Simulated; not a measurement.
# Band gap of HfS2 (P-3m1) from density functionals to GW

Aim: the gap of HfS2 (P-3m1) at several levels of theory on one structure, with the time that each takes.

Main program and level: unnamed code; density functionals, hybrids and G0W0, plane waves, PAW.

**Experimental background.**

- Gap 1.96 eV: fundamental indirect gap, first of three quoted experimental values; bulk crystal (quoted in “Stress-Tuned Optical Transitions in Layered 1T-MX2 (M=Hf, Zr, Sn; X=S, Se) Crystals”, 2022, pmc:9565717).

Report form: the programs' logs are mostly left out.

In doubt: masses and optical values from hybrid runs of this build are listed as unsure (step 10), which bears on the screening that GW takes from such a start.

## (1) The starting structure

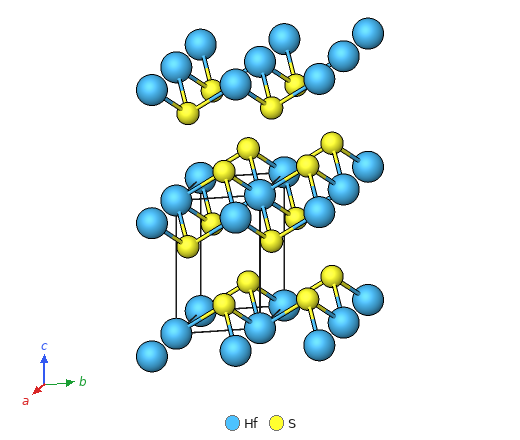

Start, viewed slightly off an axis; hafnium blue, sulfur yellow. 2×2×2 cells are drawn. Bonds to atoms that aren't drawn are left out. Some periodic images of atoms are drawn too.

Geometry: measured lattice cell, ions relaxed with PBE; the structure entry is the Materials Project's. The runs that relaxed it are not among those shown. Spin-orbit coupling is left out unless a step names it.

The logs state that the PAW files were generated under PBE.

## (2) LDA on the 12×12×4 mesh

This step: DFT, LDA, plane waves, PAW; PAW set soft_1.

Input file input.yaml:

```yaml
crystal:
  lattice:
    - [3.635, 0.0, 0.0]
    - [-1.8175, 3.148002, 0.0]
    - [0.0, 0.0, 5.85]
  atoms:
    - { symbol: Hf, position: [0.0, 0.0, 0.0] }
    - { symbol: S, position: [0.6666666667, 0.3333333333, 0.753059903] }
    - { symbol: S, position: [0.3333333333, 0.6666666667, 0.246940097] }
kpoints:
  mp_grid: { grid: [12, 12, 4] }
  band_path:
    path:
      - [0.0, 0.0, 0.0]
      - [0.50000002, -3.0e-08, 0.0]
      - [0.33333335, 0.33333329, 0.0]
      - [0.0, 0.0, 0.5]
      - [0.50000002, -3.0e-08, 0.5]
      - [0.33333335, 0.33333329, 0.5]
      - [0.033333335, 0.033333329, 0.0]
      - [0.0, 0.25, 0.25]
    npoints: 1
hamiltonian:
  xc: lda
  pseudopotentials: { kind: paw, paw: { folder: soft_1 }, xc_functional: pbe }
scf:
  occupations: { method: fixed }
  n_extra_bands: 5
output:
  eigenvalues: true
```

Command:

```
$ dft run input.yaml --threads 3 --pin off --max-ram 92160MiB --backend cuda --events-out ev --progress --plain --runs-dir out --devices 1 --max-vram 13GiB
```

Elapsed: 7.8 s, on 1 × NVIDIA H100 80GB HBM3 (shared by 6 runs) with 3 threads of AMD EPYC 7R13 (Zen 3), shared host; peak memory 0.92 GiB; 12 s of CPU time.

This step gave:

| Property | Result |
| --- | --- |
| gap | 0.8294 eV |
| valence top at | k = (0.033, 0.033, 0.000) |
| conduction bottom at | L |
| least direct gap | 1.720 eV |

Over mesh and listed points the gap is 0.829 eV, from k = (0.033, 0.033, 0.000) to k = (0.500, 0.000, 0.500). The least direct gap found is 1.720 eV, at k = (0.000, 0.250, 0.250).

## (3) PBEsol on the 12×12×4 mesh

This step: DFT, PBEsol, plane waves, PAW; PAW set soft_1.

Changes to input.yaml since step 2:

```diff
@@ -23,3 +23,3 @@
 hamiltonian:
-  xc: lda
+  xc: pbesol
   pseudopotentials: { kind: paw, paw: { folder: soft_1 }, xc_functional: pbe }
```

The job ended after 11 s (1 × NVIDIA H100 80GB HBM3 (shared by 6 runs) with 3 threads; peak memory 0.89 GiB).

This step gave:

- gap: 0.8986 eV
- valence top at: k = (0.033, 0.033, 0.000)
- conduction bottom at: L
- least direct gap: 1.796 eV

Over mesh and listed points the gap is 0.899 eV, from k = (0.033, 0.033, 0.000) to k = (0.500, 0.000, 0.500). The least direct gap found is 1.796 eV, at k = (0.000, 0.250, 0.250). PBEsol against LDA: 0.899 − 0.829 = +0.070 eV, with the same mesh, files and cutoff, and both edges at the same k points.

## (4) PBE on the 12×12×4 mesh

Levels along a band path and on the mesh show where this functional puts the band edges.

This step: DFT, PBE, plane waves, PAW; PAW set soft_1.

Input file input.yaml:

```yaml
crystal:
  lattice:
    - [3.635, 0.0, 0.0]
    - [-1.8175, 3.148002, 0.0]
    - [0.0, 0.0, 5.85]
  atoms:
    - { symbol: Hf, position: [0.0, 0.0, 0.0] }
    - { symbol: S, position: [0.6666666667, 0.3333333333, 0.753059903] }
    - { symbol: S, position: [0.3333333333, 0.6666666667, 0.246940097] }
kpoints:
  mp_grid: { grid: [12, 12, 4] }
  band_path:
    path:
      - [[0.0, 0.0, 0.0], [0.50000002, -3.0e-08, 0.0], [0.33333335, 0.33333329, 0.0], [0.0, 0.0, 0.0], [0.0, 0.0, 0.5], [0.50000002, -3.0e-08, 0.5], [0.33333335, 0.33333329, 0.5], [0.0, 0.0, 0.5]]
      - [[0.50000002, -3.0e-08, 0.5], [0.50000002, -3.0e-08, 0.0]]
      - [[0.33333335, 0.33333329, 0.5], [0.33333335, 0.33333329, 0.0]]
    npoints: 10
hamiltonian:
  xc: pbe
  pseudopotentials: { kind: paw, paw: { folder: soft_1 } }
scf:
  occupations: { method: fermi_dirac, width: 0.02 }
  n_extra_bands: 5
output:
  eigenvalues: true
  write_density: true
  write_potential: true
  elf: true
  volumetric_format: npy
```

The job ended after 10 s (1 × NVIDIA H100 80GB HBM3 (shared by 6 runs) with 3 threads; peak memory 0.93 GiB; 7.6 s of CPU time).

Numbers from this step:

```yaml
gap: 0.9891 eV
valence_top_at: k = (0.033, 0.033, 0.000)
conduction_bottom_at: L
least_direct_gap: 1.881 eV
```

Over mesh and path the gap is 0.989 eV, from k = (0.033, 0.033, 0.000) to k = (0.500, 0.000, 0.500). The least direct gap found is 1.881 eV, at k = (0.000, 0.250, 0.250). PBE against PBEsol: 0.989 − 0.899 = +0.090 eV, with the same mesh, files and cutoff, and both edges at the same k points.

## (5) PBE+SOC on the 12×12×4 mesh

This run has two-component orbitals with spin-orbit coupling.

This step: DFT, PBE with spin-orbit coupling, plane waves, PAW; PAW set soft_1.

Input file input.yaml:

```yaml
crystal:
  lattice:
    - [3.635, 0.0, 0.0]
    - [-1.8175, 3.148002, 0.0]
    - [0.0, 0.0, 5.85]
  atoms:
    - { symbol: Hf, position: [0.0, 0.0, 0.0] }
    - { symbol: S, position: [0.6666666667, 0.3333333333, 0.753059903] }
    - { symbol: S, position: [0.3333333333, 0.6666666667, 0.246940097] }
kpoints:
  mp_grid: { grid: [12, 12, 4] }
  band_path:
    path:
      - [0.0, 0.0, 0.0]
      - [0.50000002, -3.0e-08, 0.0]
      - [0.33333335, 0.33333329, 0.0]
      - [0.0, 0.0, 0.5]
      - [0.50000002, -3.0e-08, 0.5]
      - [0.33333335, 0.33333329, 0.5]
      - [0.033333335, 0.033333329, 0.0]
      - [0.0, 0.25, 0.25]
    npoints: 1
hamiltonian:
  xc: pbe
  pseudopotentials: { kind: paw_fr, paw: { folder: soft_1 } }
scf:
  occupations: { method: fermi_dirac, width: 0.02 }
  n_extra_bands: 10
magnetization:
  noncollinear: true
  spin_orbit: true
output:
  eigenvalues: true
```

Wall time 18 s (1 × NVIDIA H100 80GB HBM3 (shared by 6 runs) with 3 threads); peak memory 1.1 GiB; 29 s of CPU time.

Numbers from this step:

| Quantity | Value |
| --- | --- |
| gap | 0.9782 eV |
| valence top at | Γ |
| conduction bottom at | L |
| least direct gap | 1.842 eV |

Over mesh and listed points the gap is 0.978 eV, from k = Γ to k = (0.500, 0.000, 0.500). The least direct gap found is 1.842 eV, at k = Γ. PBE+SOC against PBE: 0.978 − 0.989 = −0.011 eV. Mesh, set of files and cutoff are the same, but the valence top lies at another k point, so this need not be the shift of one pair of states. The spin-orbit run sees mesh and listed points alone, so its gap is an upper bound: the coupling can move an edge off these points, and the change over the zone, its sign included where it is small, is not known.

## (6) HSE06 on the 6×6×4 mesh

HSE06 mixes in a quarter of exact exchange at short range.

This step: DFT, HSE06, plane waves, PAW; PAW set soft_1.

input.yaml, the sections that differ from step 5:

```yaml
kpoints:
  mp_grid: { grid: [6, 6, 4] }
  band_path:
    path:
      - [0.0, 0.0, 0.0]
      - [0.50000002, -3.0e-08, 0.0]
      - [0.33333335, 0.33333329, 0.0]
      - [0.0, 0.0, 0.5]
      - [0.50000002, -3.0e-08, 0.5]
      - [0.33333335, 0.33333329, 0.5]
      - [0.033333335, 0.033333329, 0.0]
      - [0.0, 0.25, 0.25]
    npoints: 1
hamiltonian:
  xc: hse06
  pseudopotentials: { kind: paw, paw: { folder: soft_1 } }
scf:
  occupations: { method: fixed }
  n_extra_bands: 5
# crystal, output: as in step 5
# magnetization: removed
```

Wall time 21 s (1 × NVIDIA H100 80GB HBM3 (shared by 6 runs) with 3 threads); peak memory 1.2 GiB; 25 s of CPU time.

Numbers from this step:

| Item | Value |
| --- | --- |
| gap | 1.809 eV |
| valence top at | k = (0.033, 0.033, 0.000) |
| conduction bottom at | L |
| least direct gap | 2.802 eV |
| exact-exchange fraction | 0.25 |

Over mesh and listed points the gap is 1.809 eV, from k = (0.033, 0.033, 0.000) to k = (0.500, 0.000, 0.500). The least direct gap found is 2.802 eV, at k = (0.000, 0.333, 0.250). On the 6×6×4 mesh alone the same run gives 1.817 eV, so that mesh misses an edge of HSE06: 1.817 − 1.809 = +0.008 eV. HSE06 against PBE: 1.809 − 0.989 = +0.820 eV. The runs also differ in mesh (12×12×4 and 6×6×4), so how much of this comes from the functional alone is not known.

## (7) PBE0 on the 6×6×4 mesh

PBE0 mixes in a quarter of exact exchange at all distances.

This step: DFT, PBE0, plane waves, PAW; PAW set soft_1.

Changes to input.yaml since step 6:

```diff
@@ -23,3 +23,3 @@
 hamiltonian:
-  xc: hse06
+  xc: pbe0
   pseudopotentials: { kind: paw, paw: { folder: soft_1 } }
```

Run time: 26 s. Hardware: 1 × NVIDIA H100 80GB HBM3 (shared by 6 runs) with 3 threads; peak memory 1.2 GiB; 31 s of CPU time.

This step gave:

- gap: 2.495 eV
- valence top at: k = (0.033, 0.033, 0.000)
- conduction bottom at: L
- least direct gap: 3.503 eV
- exact-exchange fraction: 0.25

Over mesh and listed points the gap is 2.495 eV, from k = (0.033, 0.033, 0.000) to k = (0.500, 0.000, 0.500). The least direct gap found is 3.503 eV, at k = (0.000, 0.333, 0.250). On the 6×6×4 mesh alone the same run gives 2.503 eV, so that mesh misses an edge of PBE0: 2.503 − 2.495 = +0.008 eV. PBE0 against HSE06: 2.495 − 1.809 = +0.686 eV, with the same mesh, files and cutoff, and both edges at the same k points.

## (8) DDH-PBE0 on the 6×6×4 mesh

The input asks for a share of exact exchange of one over the crystal's ε∞, which the program works out first.

This step: DFT, dielectric-dependent PBE0 (fraction 1/eps_inf of PBE), plane waves, PAW; PAW set soft_1.

Changes to input.yaml since step 7:

```diff
@@ -9,2 +9,3 @@
     - { symbol: S, position: [0.3333333333, 0.6666666667, 0.246940097] }
+  host: atoms
 kpoints:
@@ -23,3 +24,6 @@
 hamiltonian:
-  xc: pbe0
+  xc:
+    exchange: pbe
+    correlation: pbe
+    exx: { coeff: inverse_dielectric }
   pseudopotentials: { kind: paw, paw: { folder: soft_1 } }
```

The job ended after 1.8 min (1 × NVIDIA H100 80GB HBM3 (shared by 6 runs) with 3 threads; peak memory 3.1 GiB; 2.6 min of CPU time).

This step gave:

- gap: 1.669 eV
- valence top at: k = (0.033, 0.033, 0.000)
- conduction bottom at: L
- least direct gap: 2.618 eV
- exact-exchange fraction: 0.1166

Over mesh and listed points the gap is 1.669 eV, from k = (0.033, 0.033, 0.000) to k = (0.500, 0.000, 0.500). The least direct gap found is 2.618 eV, at k = (0.000, 0.250, 0.250). On the 6×6×4 mesh alone the same run gives 1.676 eV, so that mesh misses an edge of DDH-PBE0: 1.676 − 1.669 = +0.007 eV. DDH-PBE0 against PBE0: 1.669 − 2.495 = −0.826 eV, with the same mesh, files and cutoff, and both edges at the same k points.

## (9) G0W0@PBE, 6×6×4 mesh, 429 empty bands, screening to 200 eV, PAW set soft_1 files

G0W0 replaces the xc potential by a self-energy built once from the orbitals of the start. Levels are corrected in the window of bands that the input names, at points of the mesh.

This step: G0W0 on PBE, plane waves, PAW; PAW set soft_1.

Input file input.yaml:

```yaml
crystal:
  lattice:
    - [3.635, 0.0, 0.0]
    - [-1.8175, 3.148002, 0.0]
    - [0.0, 0.0, 5.85]
  atoms:
    - { symbol: Hf, position: [0.0, 0.0, 0.0] }
    - { symbol: S, position: [0.6666666667, 0.3333333333, 0.753059903] }
    - { symbol: S, position: [0.3333333333, 0.6666666667, 0.246940097] }
kpoints:
  mp_grid: { grid: [6, 6, 4] }
hamiltonian:
  xc: pbe
  pseudopotentials: { kind: paw, paw: { folder: soft_1 } }
scf:
  occupations: { method: fixed }
gw:
  n_empty_bands: 429
  ecut_chi: 200.0
  qp_bands: [v2, c2]
  qp_kpoints: band_edges
  screening: { model: contour_deformation }
```

It took 57 s on 1 × NVIDIA H100 80GB HBM3 (shared by 6 runs) with 3 threads; peak memory 2 GiB.

Numbers from this step:

| Quantity | Value |
| --- | --- |
| bands summed | 448 |
| RPA ε∞ on this mesh (eigenvalues) | 4.987, 11.44, 11.44 |
| plane waves in the screening matrix | 415 |
| G0W0 gap over the corrected points | 1.913 eV |
| k of the valence top | 0, 0, 0 |
| k of the conduction bottom | 0, -0.5, -0.5 |
| starting gap on the mesh | 0.9897 eV |
| Z at the valence top | 0.7423 |
| Z at the conduction bottom | 0.7609 |
| least direct G0W0 gap over the corrected points | 2.824 eV |

Over 16 of 24 irreducible mesh points the G0W0 gap is 1.913 eV, from k = Γ to k = (0.000, -0.500, -0.500). The PBE gap of this run on the mesh is 0.990 eV. The two states that bound the G0W0 gap lie that far apart at the start, so the correction of the gap is 1.913 − 0.990 = +0.923 eV.

## (10) G0W0@HSE06, 6×6×4 mesh, 199 empty bands, screening to 120 eV, PAW set soft_1 files

This step: G0W0 on HSE06, plane waves, PAW; PAW set soft_1.

Changes to input.yaml since step 9:

```diff
@@ -12,3 +12,3 @@
 hamiltonian:
-  xc: pbe
+  xc: hse06
   pseudopotentials: { kind: paw, paw: { folder: soft_1 } }
@@ -17,4 +17,4 @@
 gw:
-  n_empty_bands: 429
-  ecut_chi: 200.0
+  n_empty_bands: 199
+  ecut_chi: 120
   qp_bands: [v2, c2]
```

Elapsed: 73 s, on 1 × NVIDIA H100 80GB HBM3 (shared by 6 runs) with 3 threads; peak memory 1.6 GiB.

This step gave:

```yaml
bands_summed: 218
rpa_eps_infinity_on_this_mesh_eigenvalues: 4.112, 7.593, 7.593
plane_waves_in_the_screening_matrix: 197
g0w0_gap_over_the_corrected_points: 2.228 eV
k_of_the_valence_top: 0, 0, 0
k_of_the_conduction_bottom: 0, -0.5, -0.5
starting_gap_on_the_mesh: 1.817 eV
z_at_the_valence_top: 0.7789
z_at_the_conduction_bottom: 0.7959
least_direct_g0w0_gap_over_the_corrected_points: 3.196 eV
```

Over 16 of 24 irreducible mesh points the G0W0 gap is 2.228 eV, from k = Γ to k = (0.000, -0.500, -0.500). The HSE06 gap of this run on the mesh is 1.817 eV. The two states that bound the G0W0 gap lie that far apart at the start, so the correction of the gap is 2.228 − 1.817 = +0.411 eV. G0W0@HSE06 against G0W0@PBE with 218 bands (a further run, in the table below): 2.228 − 1.858 = +0.370 eV, with the same mesh, files and cutoffs, and both edges at the same k points.

## (11) G0W0@LDA, 6×6×4 mesh, 199 empty bands, screening to 120 eV, PAW set soft_1 files

This step: G0W0 on LDA, plane waves, PAW; PAW set soft_1.

Changes to input.yaml since step 10:

```diff
@@ -12,4 +12,4 @@
 hamiltonian:
-  xc: hse06
-  pseudopotentials: { kind: paw, paw: { folder: soft_1 } }
+  xc: lda
+  pseudopotentials: { kind: paw, paw: { folder: soft_1 }, xc_functional: pbe }
 scf:
```

Wall time 39 s (1 × NVIDIA H100 80GB HBM3 (shared by 6 runs) with 3 threads); peak memory 1.3 GiB.

This step gave:

```yaml
bands_summed: 218
rpa_eps_infinity_on_this_mesh_eigenvalues: 5.421, 13.05, 13.05
plane_waves_in_the_screening_matrix: 197
g0w0_gap_over_the_corrected_points: 1.829 eV
k_of_the_valence_top: 0, 0, 0
k_of_the_conduction_bottom: 0, -0.5, -0.5
starting_gap_on_the_mesh: 0.8297 eV
z_at_the_valence_top: 0.7397
z_at_the_conduction_bottom: 0.7575
least_direct_g0w0_gap_over_the_corrected_points: 2.743 eV
```

Over 16 of 24 irreducible mesh points the G0W0 gap is 1.829 eV, from k = Γ to k = (0.000, -0.500, -0.500). The LDA gap of this run on the mesh is 0.830 eV. The two states that bound the G0W0 gap lie that far apart at the start, so the correction of the gap is 1.829 − 0.830 = +0.999 eV. G0W0@LDA against G0W0@HSE06 with 218 bands: 1.829 − 2.228 = −0.399 eV, with the same mesh, files and cutoffs, and both edges at the same k points.

(Part 1 of 2 ends here.)

[Paths, hosts, dates, memory and timing lines, banners, echoed tables and standing remarks are left out of the program output.]

[Logs are printed without paths, hosts, clocks, repeated set-up lines and the standing remarks that a program may print on its own settings, such as how far it seeks lower states.]

[Runs of the session that timed out or met a known fault of the program may be left out.]

[Cells called generated may have been cut or substituted from an entry of the Crystallography Open Database or the Materials Project.]

[Hosts, paths, dates, database ids (printed as entryN), source tags and the programs' standing remarks are cut or masked in the printed files.]

[Where an RPA ε∞ is given, it is that of the G0W0 mesh and is not shown converged in it. Names of k-points follow the symmetry that the program found, which can be lower than the space group named. Band edges on a path are those of the sampled points; other points can move an edge, and change direct to indirect where valleys lie close.]

[Hybrid gaps are those of their k-mesh and are not shown converged in it.]
